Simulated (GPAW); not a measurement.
# Near-edge structure at the Ti K edge of BaTi2As2O (P4/mmm), part 2 of 3

Aim: the near-edge shape at the Ti K edge of BaTi2As2O (P4/mmm), and what the core hole does to it.

GPAW 26.7.0; X-ray absorption from dipole matrix elements to empty bands, plane-wave PAW LDA+U.

So far. Step 2 (Ground state of the crystal): The mesh shows no gap, so the system is treated as a metal and the core electron is put at the Fermi level (neutral cell). Step 3 (Spectrum without a core hole, Ti atom 4): Main maxima below 30 eV (height): 1.0 eV (0.22), 4.8 eV (0.74), 8.4 eV (1.43), 11.9 eV (1.46), 15.1 eV (1.33), 19.5 eV (1.34) and 28.6 eV (1.10). A K edge sees empty p states. The weak features of the first eV are p character mixed into the empty d bands; the main 4p edge lies above them.

## Step 5: Spectrum with XCH, Ti atom 4

The holes are 8.1 Å apart. In GPAW the data set carries the hole's charge, so charge=0 means a charged cell and charge=-1 a neutral one. The excited electron is kept in the cell, where it fills the lowest empty states and screens the hole. After the field has converged, empty bands are computed with the density fixed and the dipole matrix elements are summed.

Input file xas.py:

```python
import numpy as np
from ase import Atoms
from ase.parallel import parprint, paropen
from gpaw import GPAW, PW, FermiDirac, Mixer, MixerDif, setup_paths
from gpaw.test import gen
setup_paths.insert(0, '.')
gen('Ti', name='fch1s', xcname='LDA', corehole=(1, 0, 1), write_xml=True)
from gpaw.mpi import world
world.barrier()

atoms = Atoms('Ba4As8Ti8O4',
    cell=[[0, 8.129942, 0],
     [-8.129942, 0, 0],
     [4.064971, 4.064971, 7.367393]],
    scaled_positions=[[0, 0, 0.5],
     [0, 0.5, 0.5],
     [0.5, 0, 0.5],
     [0.5, 0.5, 0.5],
     [0.6215025, 0.3784975, 0.756995],
     [0.6215025, 0.8784975, 0.756995],
     [0.1215025, 0.3784975, 0.756995],
     [0.1215025, 0.8784975, 0.756995],
     [0.8784975, 0.1215025, 0.243005],
     [0.8784975, 0.6215025, 0.243005],
     [0.3784975, 0.1215025, 0.243005],
     [0.3784975, 0.6215025, 0.243005],
     [0, 0.75, 0],
     [0, 0.25, 0],
     [0.5, 0.75, 0],
     [0.5, 0.25, 0],
     [0.25, 0, 0],
     [0.25, 0.5, 0],
     [0.75, 0, 0],
     [0.75, 0.5, 0],
     [0.25, 0.75, 0],
     [0.25, 0.25, 0],
     [0.75, 0.75, 0],
     [0.75, 0.25, 0]],
    pbc=True)
atoms.calc = calc = GPAW(legacy_gpaw=True, mode=PW(500), xc='LDA', setups={'Ti': ':d,3', 12: 'fch1s:d,3'},
    kpts={'size': (3, 3, 3), 'gamma': True}, occupations=FermiDirac(0.1),
    charge=-1, mixer=Mixer(0.05, 8, 50), maxiter=150,
    convergence={'density': 0.0001}, txt='scf.txt')
energy = atoms.get_potential_energy() + calc.get_reference_energy()
ef = calc.get_fermi_level()
out = dict(energy=energy, fermi=ef, forces=atoms.get_forces().tolist())
parprint(f'all-electron energy {energy:.4f} eV, Fermi level {ef:.4f} eV')
ev = np.array([[calc.get_eigenvalues(k, s) for k in range(len(calc.get_ibz_k_points()))] for s in range(calc.get_number_of_spins())])
out['homo'], out['lumo'], out['counts'] = ev[ev < ef].max(), ev[ev > ef].min(), sorted(set((ev < ef).sum((0, 2)).tolist()))
out['filled'] = (ev[:, 0] < ef).sum(1).tolist()

from ase.units import Ha
from gpaw.xas import dipole_matrix_elements
nb = int(calc.get_number_of_electrons() / 2) + 331
top, nb = nb, nb + 8 + nb // 12
nscf = calc.fixed_density(kpts={'size': (3, 3, 3), 'gamma': True}, nbands=nb,
    convergence={'bands': top, 'eigenstates': 1e-5}, maxiter=60, txt='nscf.txt')
cell = atoms.cell.array
ops = [cell.T @ U.T @ np.linalg.inv(cell.T) for U in nscf.wfs.kd.symmetry.op_scc]
E = np.arange(-6, 34, 0.1)
fwhm = np.interp(E, [4, 25], [0.94, 3.5])
Y, X, zero, highest = 0, 0, 1e9, 1e9
for spin in range(nscf.get_number_of_spins()):
    wfs = nscf.wfs
    A = dipole_matrix_elements(wfs.setups[12])
    eps = np.zeros((wfs.kd.nibzkpts, nb))
    d = np.zeros((3, A.shape[1], wfs.kd.nibzkpts, nb), complex)
    for kpt in wfs.kpt_u:
        if kpt.s == spin and 12 in kpt.P_ani:
            eps[kpt.k] = kpt.eps_n * Ha
            d[:, :, kpt.k] = (kpt.weight * wfs.nspins / 2) ** 0.5 * np.inner(A, kpt.P_ani[12])
    world.sum(eps)
    world.sum(d)
    T = np.einsum('amkn,bmkn->abkn', d, d.conj()).real
    T = sum(np.einsum('ai,ijkn,bj->abkn', R, T, R) for R in ops) / len(ops)
    empty = eps > ef
    zero, highest = min(zero, eps[empty].min()), min(highest, eps[:, top - 1].min())
    lines = [(eps, T, empty)] if spin == 0 else lines + [(eps, T, empty)]
for eps, T, empty in lines:
    f = np.einsum('aakn->akn', T).reshape(3, -1)
    x = eps.ravel() - zero
    w = np.interp(x, E, fwhm) / 2.35482
    g = np.exp(-0.5 * ((E[:, None] - x) / w) ** 2) / (w * (2 * np.pi) ** 0.5)
    Y = Y + (f * empty.ravel()) @ g.T
    X = X + (f * ~empty.ravel()) @ g.T
out.update(E=E.round(2).tolist(), xas=Y.tolist(), xes=X.tolist(), zero=zero, valid=highest - zero, nk=len(eps), nb=nb)
for i in range(0, len(E), 10):
    parprint(f'{E[i]:7.2f}', *(f'{v:10.3e}' for v in Y[:, i]))
import json
with paropen('out.json', 'w') as f:
    json.dump(out, f)
```

Launch:

```bash
$ OMP_NUM_THREADS=1 mpirun -n 4 gpaw python xas.py
```

Numbers of over 12 decimals in the logs are rounded to 6 here.

Output:

```text
Input parameters:
  charge: -1
  convergence: {density: 0.0001}
  kpts: {gamma: True,
         size: (3, 3, 3)}
  maxiter: 150
  mixer: {backend: pulay,
          beta: 0.05,
          method: separate,
          nmaxold: 8,
          weight: 50}
  mode: {ecut: 500.0,
         name: pw}
  occupations: {fixmagmom: False,
                name: fermi-dirac,
                width: 0.1}
  setups: {12: fch1s:d,3,
           Ti: :d,3}

Initialize ...

[... PAW data sets ...]

Reference energy: -1564311.242206  # eV

Spin-paired calculation

[... convergence settings ...]
Symmetries present (total): 4
  [... symmetry matrices ...]

27 k-points: 3 x 3 x 3 Monkhorst-Pack grid
8 k-points in the irreducible part of the Brillouin zone
       k-points in crystal coordinates                weights
   0:     0.00000000    0.00000000    0.00000000          1/27
   1:     0.00000000    0.00000000    0.33333333          2/27
   2:     0.00000000    0.33333333    0.00000000          4/27
   3:     0.00000000    0.33333333    0.33333333          2/27
   4:     0.33333333    0.00000000   -0.33333333          2/27
   5:     0.33333333    0.00000000    0.33333333          4/27
   6:     0.33333333    0.33333333    0.00000000          4/27
   7:     0.33333333    0.33333333    0.33333333          8/27

Wave functions: Plane wave expansion
  Cutoff energy: 500.000 eV
  Number of coefficients (min, max): 12295, 12375
  Pulay-stress correction: 0.000000 eV/Ang^3 (de/decut=0.000000)
  Using FFTW library
  Wavefunction extrapolation:
    Improved wavefunction reuse through dual PAW basis

Occupation numbers: Fermi-Dirac:
  width: 0.1000  # eV

Eigensolver
   Davidson(niter=2)

Densities:
  Coarse grid: 49*49*49 grid
  Fine grid: 98*98*98 grid
  Total Charge: 0.000000

Density mixing:
  Method: separate
  Backend: pulay
  Linear mixing parameter: 0.05
  old densities: 8
  Width of damping distribution: 1.1
  Damping of long wavelength oscillations: 50

[... Hamiltonian set-up ...]
Number of atoms: 24
Number of atomic orbitals: 172
Number of bands in calculation: 125
Number of valence electrons: 201
Bands to converge: occupied

... initialized

Initializing position-dependent things.

Density initialized from atomic densities
Creating initial wave functions:
  125 bands from LCAO basis set

                 As        As

              As         As
                     Ba        Ba
                 As        As

                  Ba        Ba
              As         As
           O    Ti   O    Ti
         Ti         Ti
        O    Ti   O    Ti
       Ti        Ti

Atomic positions and initial magnetic moments

Positions:
   0 Ba     2.032485    2.032485    3.683696    ( 0.0000,  0.0000,  0.0000)
   1 Ba    -2.032485    2.032485    3.683696    ( 0.0000,  0.0000,  0.0000)
   2 Ba     2.032485    6.097456    3.683696    ( 0.0000,  0.0000,  0.0000)
   3 Ba    -2.032485    6.097456    3.683696    ( 0.0000,  0.0000,  0.0000)
   4 As     0.000000    8.129942    5.577080    ( 0.0000,  0.0000,  0.0000)
   5 As    -4.064971    8.129942    5.577080    ( 0.0000,  0.0000,  0.0000)
   6 As     0.000000    4.064971    5.577080    ( 0.0000,  0.0000,  0.0000)
[...]
21 O     -2.032485    2.032485    0.000000    ( 0.0000,  0.0000,  0.0000)
  22 O     -6.097456    6.097456    0.000000    ( 0.0000,  0.0000,  0.0000)
  23 O     -2.032485    6.097456    0.000000    ( 0.0000,  0.0000,  0.0000)

Unit cell:
           periodic     x           y           z      points  spacing
  1. axis:    yes    0.000000    8.129942    0.000000    49     0.1453
  2. axis:    yes   -8.129942    0.000000    0.000000    49     0.1453
  3. axis:    yes    4.064971    4.064971    7.367393    49     0.1504

  Lengths:   8.129942   8.129942   9.344863
  Angles:  115.784993  64.215007  90.000000

Effective grid spacing dv^(1/3) = 0.1606

iter:   1  -217.369162
[...]
iter:  29  -166.389255c  -6.17  -4.03c
iter:  30  -166.389298c  -5.98  -4.04c
iter:  31  -166.389288c  -6.22  -4.18c
iter:  32  -166.389288c  -6.50  -4.28c
iter:  33  -166.389285c  -6.70  -4.32c
iter:  34  -166.389316c  -6.57  -4.33c
[...]
iter:  39  -166.389396c  -6.94  -4.78c
iter:  40  -166.389407c  -7.09  -4.84c
iter:  41  -166.389409c  -7.36  -4.90c
iter:  42  -166.389416c  -7.45c -4.99c

Converged after 42 iterations.

Dipole moment: (0.156117, 0.000000, -0.000000) |e|*Ang

Energy contributions relative to reference atoms: (reference = -1564311.242206)

Kinetic:       +155.190579
Potential:     -156.123938
External:        +0.000000
XC:            -164.790117
Entropy (-ST):   -0.401145
Local:           -0.465367
SIC:             +0.000000
--------------------------
Free energy:   -166.589989
Extrapolated:  -166.389416

Showing only first 2 kpts
 Kpt  Band  Eigenvalues  Occupancy
  0    98      7.76252    1.84376
  0    99      7.81733    1.74430
  0   100      8.15099    0.39041
  0   101      8.31571    0.08926

  1    98      7.65246    1.94516
  1    99      7.94526    1.30984
  1   100      8.10671    0.54829
[...]
Fermi level: 8.00934

No gap
No difference between direct/indirect transitions

Forces in eV/Ang:
  0 Ba    0.00000   -0.01987   -0.04987
  1 Ba    0.00000    0.01987    0.04987
  2 Ba    0.00000    0.01987   -0.04987
  3 Ba    0.00000   -0.01987    0.04987
  4 As    0.00773    0.00000    0.22784
  5 As   -0.00773    0.00000    0.22784
  6 As   -0.06122    0.00000    0.32433
[...]
21 O     0.00001    0.04093    0.00000
 22 O    -0.00001    0.24453    0.00000
 23 O     0.00001   -0.04093    0.00000
Scalar-relativistic atomic LDA calculation for Ti (Titanium, Z=22)
Core hole in 1s state (1s occupation: 1.0)
600 radial gridpoints.
|------------------------------------------------|
|------------------------------------------------|
[... the atom generator's iteration count ...]

Energy contributions:
-------------------------
Kinetic:     +672.671614
XC:           -34.028348
Potential:  -1307.172598
-------------------------
Total:       -668.529332

state      eigenvalue         ekin         rmax
-----------------------------------------------
1s^1.0 :  -187.828620   240.500426        0.045
2s^2.0 :   -22.002726    43.832967        0.262
2p^6.0 :   -18.989232    43.629197        0.209
3s^2.0 :    -2.983269     9.467322        0.829
3p^6.0 :    -2.108060     8.391345        0.840
3d^2.0 :    -0.666650     5.344221        0.850
4s^2.0 :    -0.460559     1.379460        2.509
4p^0.0 :    -0.300118     0.992184        2.957
-----------------------------------------------
(units: Bohr and Hartree)

Generating PAW setup
Kinetic energy of the core from tauc = 593.006445
Cutoffs:
rc(s)=2.400
rc(p)=2.000
rc(d)=2.000
rc(vbar)=1.800
rc(comp)=2.300
rc(nct)=2.400

Kinetic energy of the core states: 589.941539
Charge: 1.0
Core electrons: 9.0
Valence electrons: 12.0
Pseudo-core charge: 0.000000
Shape function alpha=1.890
Pseudo-electron charge 5.350237
state    eigenvalue         norm
--------------------------------
3s(2) :    -2.983269     0.223229
4s(2) :    -0.460559     1.020774
3p(6) :    -2.108060     0.336604
4p(0) :    -0.300118     0.967107
3d(2) :    -0.666650     0.421304
*d    :     0.333350
--------------------------------

Diagonalizing with gridspacing h=0.050

state   all-electron     PAW
-------------------------------
3s:      -2.983269    -2.983558
3p:      -2.108060    -2.108705
3d:      -0.666650    -0.667242
*f:                   -0.026873
-------------------------------
<dir> UserWarning: Initial realspace grid (42,42,49) inconsistent with symmetries.
  warnings.warn(
<dir> UserWarning: Using symmetrized grid: (49,49,49).

  warnings.warn('Using symmetrized grid: ({},{},{}).\n'.format(*N_c))
<dir> UserWarning: Initial realspace grid (42,42,49) inconsistent with symmetries.
  warnings.warn(
<dir> UserWarning: Using symmetrized grid: (49,49,49).

  warnings.warn('Using symmetrized grid: ({},{},{}).\n'.format(*N_c))
<dir> UserWarning: Initial realspace grid (42,42,49) inconsistent with symmetries.
  warnings.warn(
<dir> UserWarning: Initial realspace grid (42,42,49) inconsistent with symmetries.
  warnings.warn(
<dir> UserWarning: Using symmetrized grid: (49,49,49).

  warnings.warn('Using symmetrized grid: ({},{},{}).\n'.format(*N_c))
<dir> UserWarning: Using symmetrized grid: (49,49,49).

  warnings.warn('Using symmetrized grid: ({},{},{}).\n'.format(*N_c))
all-electron energy -1564477.6316 eV, Fermi level 8.0093 eV
[...]
31.00  4.887e-07  4.827e-07  4.504e-07
  32.00  4.942e-07  4.524e-07  4.340e-07
  33.00  4.857e-07  4.399e-07  4.108e-07
```

Elapsed: 10 min, on 4 MPI ranks of Intel Xeon 6975P-C (Granite Rapids), shared host; peak memory 1.2 GiB; 40 min of CPU time.

The Ti K spectrum, Ti atom 4, excited-electron core hole (neutral cell) (energy from the lowest empty level; intensity scaled to a mean of 1 over the first 20 eV; polarised curves are means over the symmetry-equivalent atoms):

```
E (eV)  isotropic  ε ⊥ c  ε ∥ c
  -2.0       0.00   0.00   0.00
  -0.5       0.02   0.02   0.01
   1.0       0.22   0.25   0.17
   2.5       0.22   0.21   0.24
   4.0       0.52   0.35   0.86
   5.5       0.51   0.36   0.82
   7.0       0.94   0.74   1.34
   8.5       1.34   1.14   1.75
  10.0       1.39   1.16   1.87
  11.5       1.39   1.39   1.39
  13.0       1.27   1.32   1.16
  14.5       1.33   1.44   1.12
  16.0       1.42   1.57   1.14
  17.5       1.31   1.39   1.15
  19.0       1.23   1.36   0.99
  20.5       1.24   1.35   1.02
  22.0       1.17   1.25   1.02
  23.5       1.03   1.08   0.95
  25.0       0.98   0.98   0.97
  26.5       1.01   1.02   0.99
  28.0       1.03   1.06   0.97
  29.5       1.03   1.06   0.96
  31.0       1.00   1.03   0.95
```

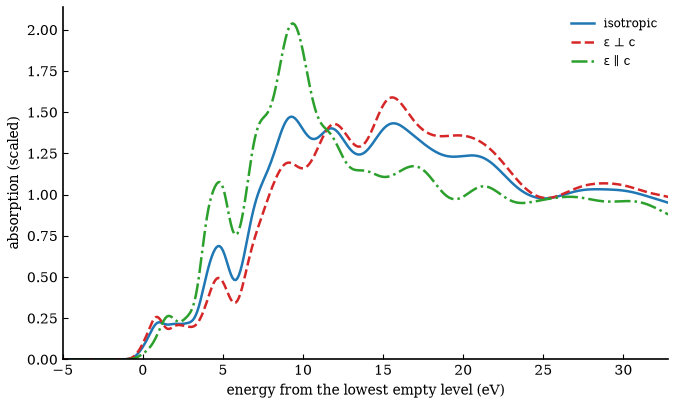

The Ti K edge, Ti atom 4, excited-electron core hole (neutral cell): main maxima at 9.3, 11.8 and 15.6 eV.

Main maxima below 30 eV (height): 4.7 eV (0.69), 9.3 eV (1.47), 11.8 eV (1.40), 15.6 eV (1.43) and 28.3 eV (1.03). A K edge sees empty p states, which here mix into the lowest empty bands, so that weight starts at the zero.

The total-energy difference is 4970.81 eV. One term is added: -22.68 eV, since the hole is spin-paired here and a spin-polarised one costs that much less in the free atom (computed apart). The photon energy is then 4948.13 eV. The tabulated edge of the element is 4966 eV. The functional leaves an error in such absolute values: in the free atom LDA prices this hole 13.2 eV below PBE (computed apart), and PBE is itself good to a few eV.

## Step 6: Reference energy of the cell

The cell and mesh change for the next run, so it gets a reference energy of its own.

Input file scf.py:

```python
import numpy as np
from ase import Atoms
from ase.parallel import parprint, paropen
from gpaw import GPAW, PW, FermiDirac, Mixer, MixerDif, setup_paths
from gpaw.test import gen
setup_paths.insert(0, '.')
gen('Ti', name='nch1s', xcname='LDA', corehole=(1, 0, 0), write_xml=True)
from gpaw.mpi import world
world.barrier()

atoms = Atoms('BaAs2Ti2O',
    cell=[[4.064971, 0, 0],
     [0, 4.064971, 0],
     [0, 0, 7.367393]],
    scaled_positions=[[0.5, 0.5, 0.5],
     [0, 0, 0.756995],
     [0, 0, 0.243005],
     [0.5, 0, 0],
     [0, 0.5, 0],
     [0.5, 0.5, 0]],
    pbc=True)
atoms.calc = calc = GPAW(legacy_gpaw=True, mode=PW(500), xc='LDA', setups={'Ti': ':d,3', 3: 'nch1s:d,3'},
    kpts={'size': (4, 4, 3), 'gamma': True}, occupations=FermiDirac(0.1),
    charge=0, mixer=Mixer(0.05, 8, 50), maxiter=150,
    convergence={'density': 0.0001}, txt='scf.txt')
energy = atoms.get_potential_energy() + calc.get_reference_energy()
ef = calc.get_fermi_level()
out = dict(energy=energy, fermi=ef, forces=atoms.get_forces().tolist())
parprint(f'all-electron energy {energy:.4f} eV, Fermi level {ef:.4f} eV')
ev = np.array([[calc.get_eigenvalues(k, s) for k in range(len(calc.get_ibz_k_points()))] for s in range(calc.get_number_of_spins())])
out['homo'], out['lumo'], out['counts'] = ev[ev < ef].max(), ev[ev > ef].min(), sorted(set((ev < ef).sum((0, 2)).tolist()))
out['filled'] = (ev[:, 0] < ef).sum(1).tolist()
import json
with paropen('out.json', 'w') as f:
    json.dump(out, f)
```

Launch:

```bash
$ OMP_NUM_THREADS=1 mpirun -n 4 gpaw python scf.py
```

Output:

```text
Input parameters:
  convergence: {density: 0.0001}
  kpts: {gamma: True,
         size: (4, 4, 3)}
  maxiter: 150
  mixer: {backend: pulay,
          beta: 0.05,
          method: separate,
          nmaxold: 8,
          weight: 50}
  mode: {ecut: 500.0,
         name: pw}
  occupations: {fixmagmom: False,
                name: fermi-dirac,
                width: 0.1}
  setups: {3: nch1s:d,3,
           Ti: :d,3}

[...]
4s(2) :    -0.168799     0.990650
3p(6) :    -1.425558     0.436626
4p(0) :    -0.056429     0.981035
3d(2) :    -0.164024     0.588737
*d    :     0.835976
--------------------------------

Diagonalizing with gridspacing h=0.050

state   all-electron     PAW
-------------------------------
3s:      -2.287902    -2.288205
3p:      -1.425558    -1.426242
3d:      -0.164024    -0.164519
*f:                    0.065395
-------------------------------
all-electron energy -392362.0439 eV, Fermi level 8.0221 eV
[key lines of the parts left out:]
Converged after 28 iterations.
Dipole moment: (0.000000, -0.000000, 0.000000) |e|*Ang
Free energy:    -38.705708
Fermi level: 8.02212
```

Elapsed: 19 s, on 4 MPI ranks; peak memory 0.24 GiB.

(Continued in part 3 of 3.)

[Banner, clock and machine lines of the logs are left out without a mark of their own.]

[Logs are printed without paths, hosts, clocks, repeated set-up lines and the standing remarks that a program may print on its own settings, such as how far it seeks lower states.]

[Hosts, paths, dates, database ids (printed as entryN), source tags and the programs' standing remarks are cut or masked in the printed files.]

[Lists of maxima count a maximum above −3 eV only where it reaches 4 % of the highest in the window and stands out from its surroundings by 2 % of it (1.5 % where it reaches 55 %); shoulders and weaker maxima are passed over, and of the rest the first, up to two pre-edge ones and the few strongest are named.]
